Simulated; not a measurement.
## W₉C₈F₆: molecular dynamics (part 1 of 5)

- system: W₉C₈F₆ (slab, 23 atoms in the cell)
- method: DFT LDA, scalar-relativistic, plane waves, PAW, PAW set soft_1, no spin polarisation

The structure derives from an entry of the Crystallography Open Database. One setting was made poor on purpose. The input holds or restrains some coordinates. It belongs to a series of runs on one base structure; here: dynamics from the start.

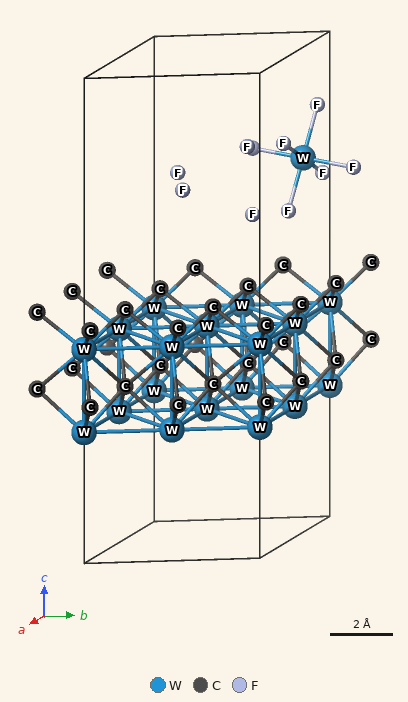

Figure 1. The starting structure (ball-and-stick view of the cell of the calculation, with the vacuum cut short, seen slightly off an axis; bonded neighbours outside the cell are drawn too). An atom can appear more than once, as a periodic image.

### Input
```yaml
accuracy: low
crystal:
  lattice:
    - [5.8006, 0.0, 0.0]
    - [-2.9003, 5.023467, 0.0]
    - [0.0, 0.0, 17.24665]
  atoms:
    - { symbol: W, position: [0.0, 0.0, 0.0579823] }
    - { symbol: C, position: [0.33347727, 0.1667411, 0.13302652] }
    - { symbol: W, position: [0.00016316, -2.117e-05, 0.22120084] }
    - { symbol: C, position: [0.33378053, 0.16660248, 0.28399678] }
    - { symbol: W, position: [0.0, 0.5, 0.0579823] }
    - { symbol: C, position: [0.3334377, 0.66664359, 0.13301398] }
    - { symbol: W, position: [0.00012722, 0.49998799, 0.22115105] }
    - { symbol: C, position: [0.33375975, 0.66683672, 0.28385381] }
    - { symbol: W, position: [0.5, 0.0, 0.0579823] }
    - { symbol: C, position: [0.83347025, 0.16672561, 0.13304905] }
    - { symbol: W, position: [0.50035332, 0.0001171, 0.22100364] }
    - { symbol: C, position: [0.83329142, 0.16651987, 0.2840947] }
    - { symbol: W, position: [0.5, 0.5, 0.0579823] }
    - { symbol: C, position: [0.83339474, 0.6666427, 0.13308164] }
    - { symbol: W, position: [0.50046604, 0.50006237, 0.22115598] }
    - { symbol: C, position: [0.83374668, 0.66687059, 0.2842372] }
    - { symbol: W, position: [0.08052686, 0.87957072, 0.51327679] }
    - { symbol: F, position: [0.22028591, 0.85200114, 0.42084801] }
    - { symbol: F, position: [0.27480253, 1.24370071, 0.50697977] }
    - { symbol: F, position: [-0.19470236, 0.88130841, 0.46155014] }
    - { symbol: F, position: [-0.1139841, 0.51550607, 0.51997626] }
    - { symbol: F, position: [0.35729814, 0.87844534, 0.56444877] }
    - { symbol: F, position: [-0.05762252, 0.90596994, 0.6063458] }
basis:
  ecutwfc: 420.0
kpoints:
  mp_grid: { grid: [3, 3, 1] }
hamiltonian:
  xc: lda
  pseudopotentials: { kind: paw, paw: { folder: soft_1 } }
scf:
  occupations: { method: fermi_dirac, width: 0.15 }
  lower_state_search: "off"
  max_iter: 66
md:
  timestep: 9.0
  n_steps: 170
  ensemble: nvt_langevin
  temperature: 1200.0
  initial_velocities: maxwell_boltzmann
  seed: 586084
  friction: 0.05
  constraints: [{ sites: [0, 4, 8, 12] }]
```

Hardware: 4 threads of Arm Neoverse V2, 24 GiB of memory available, shared host.

Launched with:
```bash
dft run input.yaml --threads 4 --pin off --max-ram 10240MiB --backend cpu --events-out ev --progress --plain --runs-dir out
```

### Log
```
Warning: md: disabling space-group detection — thermal motion breaks the input geometry's symmetry, so no spatial operation reduces the k-mesh or symmetrises the density; time reversal is kept, so that k and −k are solved as one point where they differ and the mesh holds both, and exact exchange and, on two spinor components, a DFT+U term hold to it where the run has them: on two components no moment then forms, and a state that bears one, which a typed moment (crystal.atoms[].spin; refused beside efield: under a hybrid functional) reaches, can lie lower, under hf by electronvolts; crystal.symmetry.detect: false (a key that needs symmetry detection or time reversal refuses this as the deck is read) with time_reversal: false beside it drops time reversal too
Warning: [file] the record states the generating functional pbe (its physics header spells it `PBE`), which answers neither for hamiltonian.xc's functional nor for the lda family's — results may be inconsistent (PPs are generated against a specific XC)
Warning: [file] the record states the generating functional pbe (its physics header spells it `PBE`), which answers neither for hamiltonian.xc's functional nor for the lda family's — results may be inconsistent (PPs are generated against a specific XC)
Warning: [file] the record states the generating functional pbe (its physics header spells it `PBE`), which answers neither for hamiltonian.xc's functional nor for the lda family's — results may be inconsistent (PPs are generated against a specific XC)
band count auto-derived: 128 (N_el = 200.0; filled up to band 100; 123 by the electrons, moments and atoms)
Engine: dft, aarch64-unknown-linux-gnu
Pseudopotentials: kind: paw
Pseudopotential: W, paw, valence charge 14, recommended cutoff 420 eV (normal), [file]
Pseudopotential: C, paw, valence charge 4, recommended cutoff 420 eV (normal), [file]
Pseudopotential: F, paw, valence charge 7, recommended cutoff 420 eV (normal), [file]
Functional definition: SPW92
  exchange = slater_x
  correlation = pw_c
Crystal: 23 atoms, lattice volume = 502.552 Å³
Basis set: ecut = 420 eV, 9837 PW (Γ)
Bands: 128, of which v1, the nominal top of the filled ones, is band 100 counted from 1 (99 counted from 0)
Symmetry: 1 space group operations
k-points: 5 of 9 (time reversal used)
Non-local potential: W, projectors of the file, l = 0: 3, l = 1: 2, l = 2: 2, l = 3: 1
Non-local potential: C, projectors of the file, l = 0: 2, l = 1: 2, l = 2: 1
Non-local potential: F, projectors of the file, l = 0: 2, l = 1: 2, l = 2: 1
PAW form: soft (Blöchl's): semilocal exchange-correlation on the pseudo side does not see the compensation charge
PAW frozen core: W, regenerated for the run's functional, and the local potential with it (the file was generated under x = pbe(κ = 0.804, μ = 0.2195149727645171), c = pbe(β = 0.06672455060314922))
PAW frozen core: C, regenerated for the run's functional, and the local potential with it (the file was generated under x = pbe(κ = 0.804, μ = 0.2195149727645171), c = pbe(β = 0.06672455060314922))
PAW frozen core: F, regenerated for the run's functional, and the local potential with it (the file was generated under x = pbe(κ = 0.804, μ = 0.2195149727645171), c = pbe(β = 0.06672455060314922))
PAW one-centre angular grid: W, 590 points (default); XC on 64 Gauss nodes
PAW one-centre angular grid: C, 110 points (default); XC on 64 Gauss nodes
PAW one-centre angular grid: F, 110 points (default); XC on 64 Gauss nodes
Initial wavefunctions: pseudopotential atomic-orbital guess
Functional: x = slater, c = lda
SCF iter   1: F=—  HF=-97888.880605 eV  |F-HF|=—  |Δ(HF+E_count)|=         —  Δρ=1.06e-1  dr2=1.64e2  ethr=3.10e-3  ⟨swp⟩=7.6  Hψ=3000  notcnv=0  defer=6
preconditioner: auto → LDOS  [metal: Δε(μ)=0.232 eV  Ē_g=9.885 eV  σ=0.150 eV  W_gap=0.37  n_scr=108 (ndim 8)  ℏωp=18.3 eV  f_vac=0.396  D(μ)=11.41/eV (n_scr^D=64)  β→1.0]
SCF iter   2: F=—  HF=-97927.925464 eV  |F-HF|=—  |Δ(HF+E_count)|=    3.90e1  Δρ=1.86e-1  dr2=6.03e2  ethr=3.10e-3  ⟨swp⟩=6.0  Hψ=2862  notcnv=0  defer=34  recentre
SCF iter   3: F=—  HF=-97889.618038 eV  |F-HF|=—  |Δ(HF+E_count)|=    3.83e1  Δρ=1.67e-1  dr2=9.26e2  ethr=3.10e-3  ⟨swp⟩=5.0  Hψ=2047  notcnv=0  defer=20
SCF iter   4: F=—  HF=-97870.481277 eV  |F-HF|=—  |Δ(HF+E_count)|=    1.91e1  Δρ=2.58e-2  dr2=4.95e0  ethr=3.10e-3  ⟨swp⟩=5.0  Hψ=1697  notcnv=0  defer=4
SCF iter   5: F=—  HF=-97869.591083 eV  |F-HF|=—  |Δ(HF+E_count)|=   8.90e-1  Δρ=1.37e-2  dr2=1.28e0  ethr=2.48e-3  ⟨swp⟩=3.0  Hψ=859  notcnv=0  defer=10
SCF iter   6: F=—  HF=-97869.456246 eV  |F-HF|=—  |Δ(HF+E_count)|=   1.35e-1  Δρ=1.05e-2  dr2=9.09e-1  ethr=6.39e-4  ⟨swp⟩=3.0  Hψ=1216  notcnv=0  defer=10
SCF iter   7: F=—  HF=-97869.370189 eV  |F-HF|=—  |Δ(HF+E_count)|=   8.61e-2  Δρ=4.70e-3  dr2=4.84e-1  ethr=4.54e-4  ⟨swp⟩=2.0  Hψ=1101  notcnv=0  defer=10
SCF iter   8: F=—  HF=-97869.330720 eV  |F-HF|=—  |Δ(HF+E_count)|=   3.95e-2  Δρ=3.70e-3  dr2=3.83e-1  ethr=2.42e-4  ⟨swp⟩=2.0  Hψ=700  notcnv=0  defer=10
SCF iter   9: F=—  HF=-97869.299412 eV  |F-HF|=—  |Δ(HF+E_count)|=   3.13e-2  Δρ=3.49e-3  dr2=3.33e-1  ethr=1.91e-4  ⟨swp⟩=1.0  Hψ=718  notcnv=0  defer=10
SCF iter  10: F=—  HF=-97869.277819 eV  |F-HF|=—  |Δ(HF+E_count)|=   2.16e-2  Δρ=3.14e-3  dr2=2.85e-1  ethr=1.66e-4  ⟨swp⟩=1.0  Hψ=652  notcnv=0  defer=10
SCF iter  11: F=—  HF=-97869.273224 eV  |F-HF|=—  |Δ(HF+E_count)|=   4.59e-3  Δρ=3.14e-3  dr2=2.77e-1  ethr=1.42e-4  ⟨swp⟩=1.0  Hψ=630  notcnv=0  defer=10
SCF iter  12: F=—  HF=-97869.233448 eV  |F-HF|=—  |Δ(HF+E_count)|=   3.98e-2  Δρ=1.97e-3  dr2=1.85e-1  ethr=1.39e-4  ⟨swp⟩=1.0  Hψ=630  notcnv=0  defer=10
SCF iter  13: F=—  HF=-97869.178478 eV  |F-HF|=—  |Δ(HF+E_count)|=   5.50e-2  Δρ=1.18e-3  dr2=8.01e-2  ethr=9.23e-5  ⟨swp⟩=1.6  Hψ=743  notcnv=0  defer=10
SCF iter  14: F=—  HF=-97869.151613 eV  |F-HF|=—  |Δ(HF+E_count)|=   2.69e-2  Δρ=1.84e-3  dr2=1.08e-1  ethr=4.01e-5  ⟨swp⟩=2.2  Hψ=928  notcnv=0  defer=10
SCF iter  15: F=—  HF=-97869.141039 eV  |F-HF|=—  |Δ(HF+E_count)|=   1.06e-2  Δρ=4.85e-4  dr2=1.07e-3  ethr=4.01e-5  ⟨swp⟩=4.2  Hψ=768  notcnv=0  defer=6
SCF iter  16: F=—  HF=-97869.141206 eV  |F-HF|=—  |Δ(HF+E_count)|=   1.66e-4  Δρ=3.06e-4  dr2=1.14e-3  ethr=5.33e-7  ⟨swp⟩=2.0  Hψ=1070  notcnv=0  defer=6
SCF iter  17: F=—  HF=-97869.141191 eV  |F-HF|=—  |Δ(HF+E_count)|=   1.44e-5  Δρ=1.87e-4  dr2=6.23e-4  ethr=5.33e-7  ⟨swp⟩=2.0  Hψ=663  notcnv=0  defer=6
SCF iter  18: F=—  HF=-97869.141118 eV  |F-HF|=—  |Δ(HF+E_count)|=   7.29e-5  Δρ=7.36e-5  dr2=1.39e-4  ethr=3.11e-7  ⟨swp⟩=1.6  Hψ=634  notcnv=0  defer=6
SCF iter  19: F=—  HF=-97869.141110 eV  |F-HF|=—  |Δ(HF+E_count)|=   8.16e-6  Δρ=2.92e-5  dr2=2.92e-5  ethr=6.95e-8  ⟨swp⟩=1.8  Hψ=635  notcnv=0  defer=6
SCF iter  20: F=—  HF=-97869.141104 eV  |F-HF|=—  |Δ(HF+E_count)|=   5.83e-6  Δρ=6.45e-6  dr2=3.26e-7  ethr=1.46e-8  ⟨swp⟩=2.0  Hψ=850  notcnv=0  defer=6
SCF iter  21: F=—  HF=-97869.141311 eV  |F-HF|=—  |Δ(HF+E_count)|=   2.07e-4  Δρ=3.01e-6  dr2=6.73e-8  ethr=1.63e-10  ⟨swp⟩=2.6  Hψ=1155  notcnv=0  defer=6
SCF iter  22: F=—  HF=-97869.141311 eV  |F-HF|=—  |Δ(HF+E_count)|=   1.13e-8  Δρ=1.80e-6  dr2=1.18e-7  ethr=1.15e-11  ⟨swp⟩=5.0  Hψ=2145  notcnv=0
SCF iter  23: F=-97869.141311 eV  HF=-97869.141311 eV  |F-HF|=1.31e-9  |Δ(HF+E_count)|=   2.24e-8  Δρ=3.46e-7  dr2=1.49e-9  ethr=1.15e-11  ⟨swp⟩=3.0  Hψ=2476  notcnv=0
SCF 1 converged in 23 iterations: F = -97869.141311 eV  dr2 = 1.49e-9
  greatest PAW one-centre occupation: 1.000 electrons in one spin orbital (limit 2), on the W atom at site 16 (counted from 0), in its partial waves of l = 0
md step     0: t =     0.00 fs  T =  1200.0 K  F+E_penalty+E_count = -97869.14131104 eV  E_kin = 2.947128 eV  (23 SCF iters)
Initial density: handed on by an earlier stage of this run
Initial wavefunctions: those handed on with the density
[...]
preconditioner: auto → LDOS  [metal: Δε(μ)=0.267 eV  Ē_g=9.351 eV  σ=0.150 eV  W_gap=0.36  n_scr=108 (ndim 8)  ℏωp=18.4 eV  f_vac=0.420  D(μ)=3.89/eV (n_scr^D=6)  β→1.0]
md step     1: t =     9.00 fs  T =   873.8 K  F+E_penalty+E_count = -97868.05368244 eV  E_kin = 2.146090 eV  (11 SCF iters)
[... from here on the SCF iterations and repeated set-up lines of each step are left out, up to the last step ...]
md step     2: t =    18.00 fs  T =   785.7 K  F+E_penalty+E_count = -97867.67008245 eV  E_kin = 1.929563 eV  (10 SCF iters)
md step     3: t =    27.00 fs  T =   958.3 K  F+E_penalty+E_count = -97867.56694774 eV  E_kin = 2.353504 eV  (11 SCF iters)
md step     4: t =    36.00 fs  T =   939.6 K  F+E_penalty+E_count = -97867.53317423 eV  E_kin = 2.307568 eV  (10 SCF iters)
md step     5: t =    45.00 fs  T =   950.9 K  F+E_penalty+E_count = -97866.88487942 eV  E_kin = 2.335419 eV  (10 SCF iters)
md step     6: t =    54.00 fs  T =   699.3 K  F+E_penalty+E_count = -97866.97327564 eV  E_kin = 1.717520 eV  (10 SCF iters)
md step     7: t =    63.00 fs  T =   821.1 K  F+E_penalty+E_count = -97866.85553969 eV  E_kin = 2.016647 eV  (11 SCF iters)
md step     8: t =    72.00 fs  T =   967.0 K  F+E_penalty+E_count = -97865.99597653 eV  E_kin = 2.374814 eV  (11 SCF iters)
md step     9: t =    81.00 fs  T =   956.5 K  F+E_penalty+E_count = -97864.99604368 eV  E_kin = 2.349104 eV  (11 SCF iters)
md step    10: t =    90.00 fs  T =  1158.5 K  F+E_penalty+E_count = -97865.80110392 eV  E_kin = 2.845213 eV  (10 SCF iters)
md step    11: t =    99.00 fs  T =  1368.8 K  F+E_penalty+E_count = -97866.28581164 eV  E_kin = 3.361649 eV  (11 SCF iters)
md step    12: t =   108.00 fs  T =  1080.1 K  F+E_penalty+E_count = -97865.22082104 eV  E_kin = 2.652549 eV  (11 SCF iters)
md step    13: t =   117.00 fs  T =  1010.1 K  F+E_penalty+E_count = -97865.42915505 eV  E_kin = 2.480856 eV  (10 SCF iters)
md step    14: t =   126.00 fs  T =  1051.3 K  F+E_penalty+E_count = -97865.90925105 eV  E_kin = 2.581870 eV  (10 SCF iters)
md step    15: t =   135.00 fs  T =  1075.6 K  F+E_penalty+E_count = -97866.25220883 eV  E_kin = 2.641717 eV  (10 SCF iters)
md step    16: t =   144.00 fs  T =  1305.5 K  F+E_penalty+E_count = -97866.10592762 eV  E_kin = 3.206274 eV  (10 SCF iters)
md step    17: t =   153.00 fs  T =   835.7 K  F+E_penalty+E_count = -97865.95992309 eV  E_kin = 2.052332 eV  (11 SCF iters)
md step    18: t =   162.00 fs  T =   746.6 K  F+E_penalty+E_count = -97866.27834746 eV  E_kin = 1.833630 eV  (10 SCF iters)
md step    19: t =   171.00 fs  T =   877.0 K  F+E_penalty+E_count = -97866.90838186 eV  E_kin = 2.153980 eV  (10 SCF iters)
md step    20: t =   180.00 fs  T =   999.3 K  F+E_penalty+E_count = -97866.65960037 eV  E_kin = 2.454230 eV  (10 SCF iters)
md step    21: t =   189.00 fs  T =  1171.0 K  F+E_penalty+E_count = -97866.29284364 eV  E_kin = 2.875981 eV  (10 SCF iters)
md step    22: t =   198.00 fs  T =   901.1 K  F+E_penalty+E_count = -97866.77120742 eV  E_kin = 2.212997 eV  (10 SCF iters)
md step    23: t =   207.00 fs  T =   910.1 K  F+E_penalty+E_count = -97867.06896386 eV  E_kin = 2.235124 eV  (10 SCF iters)
md step    24: t =   216.00 fs  T =   990.2 K  F+E_penalty+E_count = -97866.51744430 eV  E_kin = 2.431859 eV  (10 SCF iters)
md step    25: t =   225.00 fs  T =   975.9 K  F+E_penalty+E_count = -97866.30101159 eV  E_kin = 2.396729 eV  (9 SCF iters)
md step    26: t =   234.00 fs  T =  1049.5 K  F+E_penalty+E_count = -97866.25606084 eV  E_kin = 2.577493 eV  (10 SCF iters)
md step    27: t =   243.00 fs  T =  1272.9 K  F+E_penalty+E_count = -97866.33361499 eV  E_kin = 3.126235 eV  (9 SCF iters)
md step    28: t =   252.00 fs  T =  1176.7 K  F+E_penalty+E_count = -97866.96139946 eV  E_kin = 2.889954 eV  (10 SCF iters)
md step    29: t =   261.00 fs  T =  1148.2 K  F+E_penalty+E_count = -97866.57816307 eV  E_kin = 2.819810 eV  (10 SCF iters)
md step    30: t =   270.00 fs  T =  1007.8 K  F+E_penalty+E_count = -97866.12837867 eV  E_kin = 2.475009 eV  (10 SCF iters)
md step    31: t =   279.00 fs  T =   595.2 K  F+E_penalty+E_count = -97866.26582984 eV  E_kin = 1.461771 eV  (10 SCF iters)
md step    32: t =   288.00 fs  T =   982.3 K  F+E_penalty+E_count = -97866.45801674 eV  E_kin = 2.412352 eV  (10 SCF iters)
md step    33: t =   297.00 fs  T =   691.3 K  F+E_penalty+E_count = -97865.55628361 eV  E_kin = 1.697908 eV  (10 SCF iters)
md step    34: t =   306.00 fs  T =  1220.8 K  F+E_penalty+E_count = -97866.52060723 eV  E_kin = 2.998273 eV  (10 SCF iters)
md step    35: t =   315.00 fs  T =  1326.4 K  F+E_penalty+E_count = -97866.22331268 eV  E_kin = 3.257477 eV  (9 SCF iters)
md step    36: t =   324.00 fs  T =  1305.2 K  F+E_penalty+E_count = -97866.29920699 eV  E_kin = 3.205426 eV  (10 SCF iters)
md step    37: t =   333.00 fs  T =   984.6 K  F+E_penalty+E_count = -97866.79667833 eV  E_kin = 2.418188 eV  (10 SCF iters)
md step    38: t =   342.00 fs  T =  1395.6 K  F+E_penalty+E_count = -97867.05300813 eV  E_kin = 3.427622 eV  (10 SCF iters)
md step    39: t =   351.00 fs  T =   919.0 K  F+E_penalty+E_count = -97866.54043111 eV  E_kin = 2.257055 eV  (10 SCF iters)
md step    40: t =   360.00 fs  T =   682.4 K  F+E_penalty+E_count = -97866.80297492 eV  E_kin = 1.675962 eV  (10 SCF iters)
md step    41: t =   369.00 fs  T =   957.6 K  F+E_penalty+E_count = -97866.94630823 eV  E_kin = 2.351835 eV  (10 SCF iters)
md step    42: t =   378.00 fs  T =  1109.4 K  F+E_penalty+E_count = -97867.42009749 eV  E_kin = 2.724549 eV  (10 SCF iters)
md step    43: t =   387.00 fs  T =   740.9 K  F+E_penalty+E_count = -97866.84449263 eV  E_kin = 1.819540 eV  (10 SCF iters)
md step    44: t =   396.00 fs  T =   859.4 K  F+E_penalty+E_count = -97866.03792030 eV  E_kin = 2.110617 eV  (9 SCF iters)
md step    45: t =   405.00 fs  T =  1113.9 K  F+E_penalty+E_count = -97866.40847744 eV  E_kin = 2.735700 eV  (9 SCF iters)
md step    46: t =   414.00 fs  T =   898.8 K  F+E_penalty+E_count = -97866.58109539 eV  E_kin = 2.207332 eV  (10 SCF iters)
md step    47: t =   423.00 fs  T =   762.1 K  F+E_penalty+E_count = -97865.98656719 eV  E_kin = 1.871629 eV  (10 SCF iters)
md step    48: t =   432.00 fs  T =  1150.5 K  F+E_penalty+E_count = -97866.73284396 eV  E_kin = 2.825577 eV  (10 SCF iters)
md step    49: t =   441.00 fs  T =   917.1 K  F+E_penalty+E_count = -97866.38422227 eV  E_kin = 2.252369 eV  (10 SCF iters)
md step    50: t =   450.00 fs  T =  1137.6 K  F+E_penalty+E_count = -97865.39729930 eV  E_kin = 2.793960 eV  (10 SCF iters)
md step    51: t =   459.00 fs  T =  1051.1 K  F+E_penalty+E_count = -97865.69810571 eV  E_kin = 2.581469 eV  (10 SCF iters)
md step    52: t =   468.00 fs  T =  1030.7 K  F+E_penalty+E_count = -97866.33295953 eV  E_kin = 2.531347 eV  (11 SCF iters)
md step    53: t =   477.00 fs  T =   762.7 K  F+E_penalty+E_count = -97865.44041250 eV  E_kin = 1.873233 eV  (11 SCF iters)
md step    54: t =   486.00 fs  T =  1067.5 K  F+E_penalty+E_count = -97866.59139286 eV  E_kin = 2.621645 eV  (11 SCF iters)
md step    55: t =   495.00 fs  T =   983.9 K  F+E_penalty+E_count = -97866.98596469 eV  E_kin = 2.416313 eV  (12 SCF iters)
md step    56: t =   504.00 fs  T =  1138.7 K  F+E_penalty+E_count = -97866.58165314 eV  E_kin = 2.796461 eV  (11 SCF iters)
md step    57: t =   513.00 fs  T =   676.6 K  F+E_penalty+E_count = -97866.20016276 eV  E_kin = 1.661582 eV  (11 SCF iters)
md step    58: t =   522.00 fs  T =   884.5 K  F+E_penalty+E_count = -97866.67341685 eV  E_kin = 2.172231 eV  (11 SCF iters)
md step    59: t =   531.00 fs  T =   719.7 K  F+E_penalty+E_count = -97866.52564838 eV  E_kin = 1.767644 eV  (11 SCF iters)
md step    60: t =   540.00 fs  T =   818.6 K  F+E_penalty+E_count = -97866.74710413 eV  E_kin = 2.010513 eV  (11 SCF iters)
md step    61: t =   549.00 fs  T =  1284.0 K  F+E_penalty+E_count = -97867.10007120 eV  E_kin = 3.153456 eV  (11 SCF iters)
```
